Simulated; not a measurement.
**SrCd: energies, forces and stress near the listed structure**

A set of self-consistent runs on SrCd under moves of single atoms, random distortions, distortions that keep the symmetry, to map its energy surface near the listed cell.

Method: DFT PBE, scalar-relativistic, plane waves, PAW.

2 further runs of the same task are left out: 1 for a known fault of the program, 1 set aside as unsound or not needed.

### 1 The structure to begin with

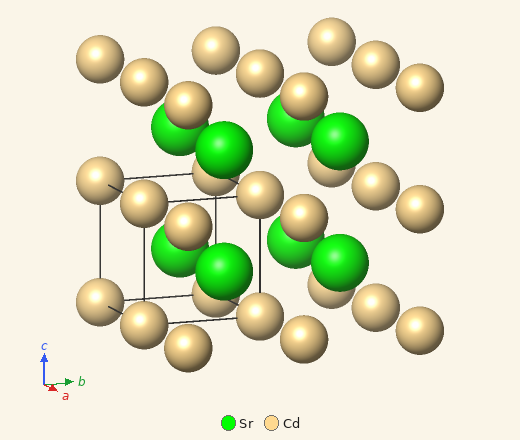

The starting structure, seen slightly off an axis (strontium green, cadmium orange). 2×2×2 cells are drawn. Atoms on the faces are drawn again on the opposite ones.

As a file:

```cif
data_structure
_symmetry_space_group_name_H-M 'Pm-3m'
_symmetry_Int_Tables_number 221
_cell_length_a 4.0030
_cell_length_b 4.0030
_cell_length_c 4.0030
_cell_angle_alpha 90.000
_cell_angle_beta 90.000
_cell_angle_gamma 90.000
_cell_volume 64.14
loop_
_atom_site_label
_atom_site_type_symbol
_atom_site_symmetry_multiplicity
_atom_site_Wyckoff_symbol
_atom_site_fract_x
_atom_site_fract_y
_atom_site_fract_z
_atom_site_occupancy
Sr1 Sr 1 b 0.50000 0.50000 0.50000 1
Cd1 Cd 1 a 0.00000 0.00000 0.00000 1
```

The structure comes from the Crystallography Open Database.

### 2 A change within the space group

What differs from the listed cell: strain xx, yy, zz, yz, xz, xy = +2.3, +2.3, +2.3, +0.0, +0.0, +0.0 %.

File input.yaml:

```yaml
crystal:
  lattice:
    - [4.09638999, 0.0, 0.0]
    - [0.0, 4.09638999, 0.0]
    - [0.0, 0.0, 4.09638999]
  atoms:
    - { symbol: Sr, position: [0.5, 0.5, 0.5] }
    - { symbol: Cd, position: [0.0, 0.0, 0.0] }
basis:
  ecutwfc: 420
kpoints:
  mp_grid: { grid: [10, 10, 10] }
hamiltonian:
  xc: pbe
scf:
  occupations: { method: gaussian, width: 0.1 }
output:
  forces: true
  stress: true
  eigenvalues: true
  write_density: true
  write_potential: true
  elf: true
  volumetric_format: npy
```

Launch:

```bash
$ dft run input.yaml --threads 1 --pin off --max-ram 1331MiB --backend cpu --events-out ev --progress --plain --runs-dir out
```

Log, shortened:

```text
Warning: RAYON_NUM_THREADS=1 ignored (pool sized by the plan → 1); use --threads N
[...]
Pseudopotentials: kind: paw
Pseudopotential: Sr, paw, valence charge 10, recommended cutoff 420 eV (normal), Sr.paw
Pseudopotential: Cd, paw, valence charge 20, recommended cutoff 420 eV (normal), Cd.paw
Functional definition: PBE
[...]
Crystal: 2 atoms, lattice volume = 68.739 Å³
Basis set: ecut = 420 eV, 1357 PW (Γ), exchange–correlation on 60×60×60 points (8 copies of the dense FFT grid, shifted against one another)
Bands: 19, of which v1, the nominal top of the filled ones, is band 15 counted from 1 (14 counted from 0)
Symmetry: 48 space group operations
Space group: Pm-3m (ITA 221), of the structure as read, at distance tolerance 4.1e-5 Å
k-points: 56 of 1000
[...]
SCF iter   1: F=—  HF=-11799.350209 eV  |F-HF|=—  |Δ(HF+E_count)|=         —  Δρ=6.44e-4  dr2=2.47e-4  ethr=1.77e-3  ⟨swp⟩=6.1  Hψ=5590  notcnv=0
[...]
SCF iter   6: F=-11799.352274 eV  HF=-11799.352274 eV  |F-HF|=2.30e-8  |Δ(HF+E_count)|=   7.80e-8  Δρ=4.66e-6  dr2=3.61e-8  ethr=3.33e-10  ⟨swp⟩=11.5  Hψ=8083  notcnv=0
[...]
SCF converged after 6 iterations
Free energy (F): -11799.352274 eV
[...]
E sigma→0 (E₀):  -11799.349260 eV
Entropy (-TS):   -0.006028 eV (-3.014 meV/atom)
Fermi energy:    8.461951 eV
[...]
--- Forces (eV/Å), atoms counted from 1 ---
  atom   1  Sr     0.00000000     0.00000000     0.00000000
  atom   2  Cd     0.00000000     0.00000000    -0.00000000
[...]
--- Stress (GPa, compression-positive) ---
       -0.388514       0.000000       0.000000
        0.000000      -0.388514       0.000000
        0.000000       0.000000      -0.388514
  P = ⅓ Tr σ = -0.3885 GPa (-3.885 kbar)
--- Band table (eV; the first three rows and the last of 56) ---
  k-point 0: bands = ["-94.1692", "-55.2112", "-55.2112", "-55.2112", "-27.4627", "-9.4070", "-9.4070", "-9.4070", "-0.1080", "-0.1080", "0.0124", "0.0124", "0.0124", "2.8703", "9.8098", "9.8098", "12.2378", "12.2378", "12.2378"]
[...]
```

Run time: 8.4 s. Hardware: 1 thread of an x86-64 CPU, shared host; peak memory 0.37 GiB.

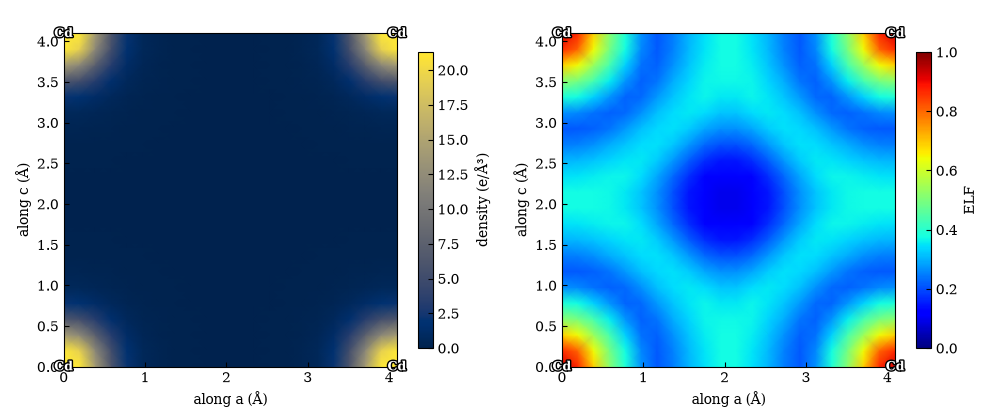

Density (left) and ELF (right) in a lattice plane of the grid's cell (edges 4.10 and 4.10 Å, at 0.000 of the third edge), which holds Cd. Only atoms in the plane are labelled; the density scale stops at 21.30 e/Å³. Both are smooth fields of the valence electrons: close to the nuclei they are not physical.

### 3 Changing settings: ecutwfc 400 eV, accuracy low

input.yaml, as its differences from that of step 2:

```diff
@@ -9,3 +9,3 @@
 basis:
-  ecutwfc: 420
+  ecutwfc: "400 eV"
 kpoints:
@@ -18,7 +18,4 @@
   forces: true
+  eigenvalues: true
   stress: true
-  eigenvalues: true
-  write_density: true
-  write_potential: true
-  elf: true
-  volumetric_format: npy
+accuracy: low
```

Launch:

```bash
$ dft run input.yaml --threads 1 --pin off --max-ram 1331MiB --backend cpu --events-out ev --progress --plain --runs-dir out
```

Log, shortened:

```text
Warning: basis.ecutwfc = 400 eV is below the records' recommended 420 eV, and the density's cutoff is lower with it unless basis.ecutrho_ratio is high enough to keep the records' density cutoff: compare with a run at a higher cutoff
Warning: RAYON_NUM_THREADS=1 ignored (pool sized by the plan → 1); use --threads N
[...]
[... 4 set-up lines as earlier in the session ...]
[...]
Crystal: 2 atoms, lattice volume = 68.739 Å³
Basis set: ecut = 400 eV, 1237 PW (Γ), exchange–correlation on 54×54×54 points (8 copies of the dense FFT grid, shifted against one another)
Bands: 19, of which v1, the nominal top of the filled ones, is band 15 counted from 1 (14 counted from 0)
[... 2 set-up lines as earlier in the session ...]
k-points: 56 of 1000
[...]
SCF iter   1: F=—  HF=-11799.349637 eV  |F-HF|=—  |Δ(HF+E_count)|=         —  Δρ=6.67e-4  dr2=2.51e-4  ethr=1.77e-3  ⟨swp⟩=5.9  Hψ=5557  notcnv=0
[...]
SCF iter   6: F=-11799.351635 eV  HF=-11799.351635 eV  |F-HF|=1.34e-8  |Δ(HF+E_count)|=   6.25e-8  Δρ=4.08e-6  dr2=2.32e-8  ethr=3.33e-10  ⟨swp⟩=7.0  Hψ=4879  notcnv=0
[...]
SCF converged after 6 iterations
Free energy (F): -11799.351635 eV
[...]
E sigma→0 (E₀):  -11799.348621 eV
Entropy (-TS):   -0.006029 eV (-3.014 meV/atom)
Fermi energy:    8.462023 eV
[...]
--- Forces (eV/Å), atoms counted from 1 ---
  atom   1  Sr    -0.00000000    -0.00000000     0.00000000
  atom   2  Cd     0.00000000    -0.00000000     0.00000000
[...]
--- Stress (GPa, compression-positive) ---
       -0.388633       0.000000       0.000000
        0.000000      -0.388633       0.000000
        0.000000       0.000000      -0.388633
  P = ⅓ Tr σ = -0.3886 GPa (-3.886 kbar)
--- Band table (eV; the first three rows and the last of 56) ---
  k-point 0: bands = ["-94.1678", "-55.2104", "-55.2104", "-55.2104", "-27.4627", "-9.4069", "-9.4069", "-9.4069", "-0.1079", "-0.1079", "0.0125", "0.0125", "0.0125", "2.8703", "9.8099", "9.8099", "12.2380", "12.2380", "12.2380"]
[...]
```

It took 5.9 s on 1 thread of an x86-64 CPU, shared host; peak memory 0.36 GiB.

| run | ending | energy change | pressure (GPa) | gap (eV) | force (eV/Å) | cycles | time |
| --- | --- | --- | --- | --- | --- | --- | --- |
| step 2 | converged | 0 | -0.4 | 0.00 | 0.00 | 6 | 8.4 s |
| variant | converged | +0.3 meV/atom | -0.4 | 0.00 | 0.00 | 6 | 5.9 s |

Changing the cutoff and accuracy level hardly moves the energy: +0.3 meV/atom.

### 4 A random distortion, cell strained

The change: strain xx, yy, zz, yz, xz, xy = -3.6, -4.5, -1.0, +0.6, +0.2, +0.4 %; atoms moved by 0.10 Å root mean square, at most 0.10 Å.

File input.yaml:

```yaml
crystal:
  lattice:
    - [3.86025302, 0.01633224, 0.00692519]
    - [0.01633224, 3.82182422, 0.02249686]
    - [0.00692519, 0.02249686, 3.96112862]
  atoms:
    - { symbol: Sr, position: [0.4828278791, 0.4823182613, 0.4959305521] }
    - { symbol: Cd, position: [0.0171721209, 0.0176817387, 0.0040694479] }
basis:
  ecutwfc: 420
kpoints:
  mp_grid: { grid: [10, 10, 10] }
hamiltonian:
  xc: pbe
scf:
  occupations: { method: gaussian, width: 0.1 }
output:
  forces: true
  stress: true
  eigenvalues: true
```

Launch:

```bash
$ dft run input.yaml --threads 1 --pin off --max-ram 1331MiB --backend cpu --events-out ev --progress --plain --runs-dir out
```

Log, shortened:

```text
Warning: RAYON_NUM_THREADS=1 ignored (pool sized by the plan → 1); use --threads N
[...]
[... 4 set-up lines as earlier in the session ...]
[...]
Crystal: 2 atoms, lattice volume = 58.436 Å³
Basis set: ecut = 420 eV, 1157 PW (Γ), exchange–correlation on 54×54×54 points (8 copies of the dense FFT grid, shifted against one another)
Bands: 19, of which v1, the nominal top of the filled ones, is band 15 counted from 1 (14 counted from 0)
Symmetry: 1 space group operations
Space group: P1 (ITA 1), of the structure as read, at distance tolerance 3.9e-5 Å
k-points: 504 of 1000 (time reversal used)
[...]
SCF iter   1: F=—  HF=-11799.176887 eV  |F-HF|=—  |Δ(HF+E_count)|=         —  Δρ=6.82e-4  dr2=3.67e-4  ethr=1.77e-3  ⟨swp⟩=6.0  Hψ=50388  notcnv=0
[...]
SCF iter   7: F=-11799.178867 eV  HF=-11799.178867 eV  |F-HF|=2.15e-8  |Δ(HF+E_count)|=   5.97e-8  Δρ=4.87e-6  dr2=2.73e-8  ethr=3.33e-10  ⟨swp⟩=6.4  Hψ=43127  notcnv=0
[...]
SCF converged after 7 iterations
Free energy (F): -11799.178867 eV
[...]
E sigma→0 (E₀):  -11799.176106 eV
Entropy (-TS):   -0.005524 eV (-2.762 meV/atom)
Fermi energy:    10.343734 eV
[...]
--- Forces (eV/Å), atoms counted from 1 ---
  atom   1  Sr     0.36874486     0.36848448     0.07761681
  atom   2  Cd    -0.36872337    -0.36846137    -0.07761622
[...]
--- Stress (GPa, compression-positive) ---
        5.160670       0.152844      -0.011930
        0.152844       5.454364      -0.256856
       -0.011930      -0.256856       4.668175
  P = ⅓ Tr σ = 5.0944 GPa (50.944 kbar)
--- Band table (eV; the first three rows and the last of 504) ---
  k-point 0: bands = ["-92.4321", "-53.4771", "-53.4699", "-53.4671", "-25.1990", "-7.1624", "-7.1396", "-7.1298", "1.5450", "1.5482", "1.7346", "1.7436", "1.7680", "4.2660", "11.6415", "11.6474", "14.3322", "14.8614", "15.0577"]
[...]
```

Wall time 76 s (1 thread of an x86-64 CPU, shared host); peak memory 0.78 GiB.

### 5 A single atom displaced

Against the listed cell: atom 2 (Cd) moved by 0.04 Å.

File input.yaml:

```yaml
crystal:
  lattice:
    - [4.003, 0.0, 0.0]
    - [0.0, 4.003, 0.0]
    - [0.0, 0.0, 4.003]
  atoms:
    - { symbol: Sr, position: [0.5, 0.5, 0.5] }
    - { symbol: Cd, position: [0.0112415688, 0.0, 0.0] }
basis:
  ecutwfc: 420
kpoints:
  mp_grid: { grid: [10, 10, 10] }
hamiltonian:
  xc: pbe
scf:
  occupations: { method: gaussian, width: 0.1 }
output:
  forces: true
  stress: true
  eigenvalues: true
  populations: true
```

Launch:

```bash
$ dft run input.yaml --threads 1 --pin off --max-ram 1331MiB --backend cpu --events-out ev --progress --plain --runs-dir out
```

Log, shortened:

```text
Warning: RAYON_NUM_THREADS=1 ignored (pool sized by the plan → 1); use --threads N
[...]
[... 4 set-up lines as earlier in the session ...]
[...]
Crystal: 2 atoms, lattice volume = 64.144 Å³
Basis set: ecut = 420 eV, 1237 PW (Γ), exchange–correlation on 54×54×54 points (8 copies of the dense FFT grid, shifted against one another)
Bands: 19, of which v1, the nominal top of the filled ones, is band 15 counted from 1 (14 counted from 0)
Symmetry: 8 space group operations
Space group: P4mm (ITA 99), of the structure as read, at distance tolerance 4.0e-5 Å
k-points: 126 of 1000 (time reversal used)
[...]
SCF converged after 7 iterations
Free energy (F): -11799.336940 eV
[...]
E sigma→0 (E₀):  -11799.333726 eV
Entropy (-TS):   -0.006428 eV (-3.214 meV/atom)
Fermi energy:    9.230863 eV
[...]
--- Forces (eV/Å), atoms counted from 1 ---
  atom   1  Sr     0.09300515     0.00000000     0.00000000
  atom   2  Cd    -0.09299928    -0.00000000     0.00000000
[...]
--- Stress (GPa, compression-positive) ---
        1.418472       0.000000       0.000000
        0.000000       1.433661       0.000000
        0.000000       0.000000       1.433661
  P = ⅓ Tr σ = 1.4286 GPa (14.286 kbar)
--- Band table (eV; the first three rows and the last of 126) ---
  k-point 0: bands = ["-93.4526", "-54.4933", "-54.4933", "-54.4932", "-26.5284", "-8.4738", "-8.4738", "-8.4738", "0.5785", "0.5789", "0.7288", "0.7293", "0.7293", "3.4297", "10.5759", "10.5806", "13.2363", "13.2363", "13.2461"]
[...]
--- Löwdin populations: 2 sites ---
  site symbol       q [e]
     0     Sr      9.2808
     1     Cd     19.6617
  spilling = 0.035250 (of n_electrons = 30.000000)
```

Wall time 29 s (1 thread of an x86-64 CPU, shared host); peak memory 0.45 GiB.

By site:

| atom | Löwdin electrons |
| --- | --- |
| Sr1 | 9.28 |
| Cd2 | 19.66 |

The Löwdin counts miss 1.06 of the 30 electrons, which the atomic orbitals do not span, so they are no charges.

### 6 A change within the space group

The change: strain xx, yy, zz, yz, xz, xy = +1.4, +1.4, +1.4, +0.0, +0.0, +0.0 %.

File input.yaml:

```yaml
crystal:
  lattice:
    - [4.05728068, 0.0, 0.0]
    - [0.0, 4.05728068, 0.0]
    - [0.0, 0.0, 4.05728068]
  atoms:
    - { symbol: Sr, position: [0.5, 0.5, 0.5] }
    - { symbol: Cd, position: [0.0, 0.0, 0.0] }
basis:
  ecutwfc: 420
kpoints:
  mp_grid: { grid: [10, 10, 10] }
hamiltonian:
  xc: pbe
scf:
  occupations: { method: gaussian, width: 0.1 }
output:
  forces: true
  stress: true
  eigenvalues: true
```

Launch:

```bash
$ dft run input.yaml --threads 1 --pin off --max-ram 1331MiB --backend cpu --events-out ev --progress --plain --runs-dir out
```

Log, shortened:

```text
Warning: RAYON_NUM_THREADS=1 ignored (pool sized by the plan → 1); use --threads N
[...]
[... 4 set-up lines as earlier in the session ...]
[...]
Crystal: 2 atoms, lattice volume = 66.789 Å³
Basis set: ecut = 420 eV, 1309 PW (Γ), exchange–correlation on 60×60×60 points (8 copies of the dense FFT grid, shifted against one another)
Bands: 19, of which v1, the nominal top of the filled ones, is band 15 counted from 1 (14 counted from 0)
[... 2 set-up lines as earlier in the session ...]
k-points: 56 of 1000
[...]
SCF iter   1: F=—  HF=-11799.350819 eV  |F-HF|=—  |Δ(HF+E_count)|=         —  Δρ=6.23e-4  dr2=1.99e-4  ethr=1.77e-3  ⟨swp⟩=6.1  Hψ=5589  notcnv=0
[...]
SCF iter   6: F=-11799.352898 eV  HF=-11799.352898 eV  |F-HF|=3.53e-8  |Δ(HF+E_count)|=   8.48e-8  Δρ=5.38e-6  dr2=4.90e-8  ethr=3.33e-10  ⟨swp⟩=4.7  Hψ=4942  notcnv=0
[...]
SCF converged after 6 iterations
Free energy (F): -11799.352898 eV
[...]
E sigma→0 (E₀):  -11799.349803 eV
Entropy (-TS):   -0.006189 eV (-3.095 meV/atom)
Fermi energy:    8.776327 eV
[...]
--- Forces (eV/Å), atoms counted from 1 ---
  atom   1  Sr    -0.00000000     0.00000000    -0.00000000
  atom   2  Cd     0.00000000     0.00000000    -0.00000000
[...]
--- Stress (GPa, compression-positive) ---
        0.302407       0.000000       0.000000
        0.000000       0.302407       0.000000
        0.000000       0.000000       0.302407
  P = ⅓ Tr σ = 0.3024 GPa (3.024 kbar)
--- Band table (eV; the first three rows and the last of 56) ---
  k-point 0: bands = ["-93.8759", "-54.9174", "-54.9174", "-54.9174", "-27.0797", "-9.0245", "-9.0245", "-9.0245", "0.1736", "0.1736", "0.3058", "0.3058", "0.3058", "3.0971", "10.1246", "10.1246", "12.6449", "12.6449", "12.6449"]
[...]
```

Wall time 6.7 s (1 thread of an x86-64 CPU, shared host); peak memory 0.38 GiB.

### 7 Variant: mp_grid.shift [0.5, 0.5, 0.5]

input.yaml, as its differences from that of step 6:

```diff
@@ -11,3 +11,3 @@
 kpoints:
-  mp_grid: { grid: [10, 10, 10] }
+  mp_grid: { grid: [10, 10, 10], shift: [0.5, 0.5, 0.5] }
 hamiltonian:
@@ -18,3 +18,3 @@
   forces: true
+  eigenvalues: true
   stress: true
-  eigenvalues: true
```

Launch:

```bash
$ dft run input.yaml --threads 1 --pin off --max-ram 1331MiB --backend cpu --events-out ev --progress --plain --runs-dir out
```

Log, shortened:

```text
Warning: RAYON_NUM_THREADS=1 ignored (pool sized by the plan → 1); use --threads N
[...]
[... 4 set-up lines as earlier in the session ...]
[...]
Crystal: 2 atoms, lattice volume = 66.789 Å³
Basis set: ecut = 420 eV, 1309 PW (Γ), exchange–correlation on 60×60×60 points (8 copies of the dense FFT grid, shifted against one another)
Bands: 19, of which v1, the nominal top of the filled ones, is band 15 counted from 1 (14 counted from 0)
[... 2 set-up lines as earlier in the session ...]
k-points: 35 of 1000
[...]
SCF iter   1: F=—  HF=-11799.334935 eV  |F-HF|=—  |Δ(HF+E_count)|=         —  Δρ=6.59e-4  dr2=2.46e-4  ethr=1.77e-3  ⟨swp⟩=6.3  Hψ=3536  notcnv=0
[...]
SCF iter   7: F=-11799.337068 eV  HF=-11799.337068 eV  |F-HF|=8.11e-10  |Δ(HF+E_count)|=   6.27e-8  Δρ=2.22e-6  dr2=2.66e-9  ethr=3.33e-10  ⟨swp⟩=6.4  Hψ=2899  notcnv=0
[...]
SCF converged after 7 iterations
Free energy (F): -11799.337068 eV
[...]
E sigma→0 (E₀):  -11799.331982 eV
Entropy (-TS):   -0.010170 eV (-5.085 meV/atom)
Fermi energy:    8.793662 eV
[...]
--- Forces (eV/Å), atoms counted from 1 ---
  atom   1  Sr    -0.00000000     0.00000000    -0.00000000
  atom   2  Cd    -0.00000000     0.00000000    -0.00000000
[...]
--- Stress (GPa, compression-positive) ---
        0.190489       0.000000       0.000000
       -0.000000       0.190489       0.000000
        0.000000       0.000000       0.190489
  P = ⅓ Tr σ = 0.1905 GPa (1.905 kbar)
--- Band table (eV; the first three rows and the last of 35) ---
  k-point 0: bands = ["-93.8793", "-54.9207", "-54.9207", "-54.9207", "-27.0783", "-9.0294", "-9.0280", "-9.0280", "0.1777", "0.1777", "0.3010", "0.3010", "0.3033", "3.1815", "10.0804", "10.0804", "12.0519", "12.6034", "12.6034"]
[...]
```

Wall time 4.6 s (1 thread of an x86-64 CPU, shared host); peak memory 0.35 GiB.

| run | ending | energy change | pressure (GPa) | gap (eV) | force (eV/Å) | cycles | time |
| --- | --- | --- | --- | --- | --- | --- | --- |
| step 6 | converged | 0 | 0.3 | 0.00 | 0.00 | 6 | 6.7 s |
| variant | converged | +7.9 meV/atom | 0.2 | 0.00 | 0.00 | 7 | 4.6 s |

Changing the k-point mesh moves the energy by +7.9 meV/atom. Sampling errors of the energy have no fixed sign. Cost: 7 SCF cycles against 6, 4.6 s against 6.7 s.

[end of part 1 of 2]
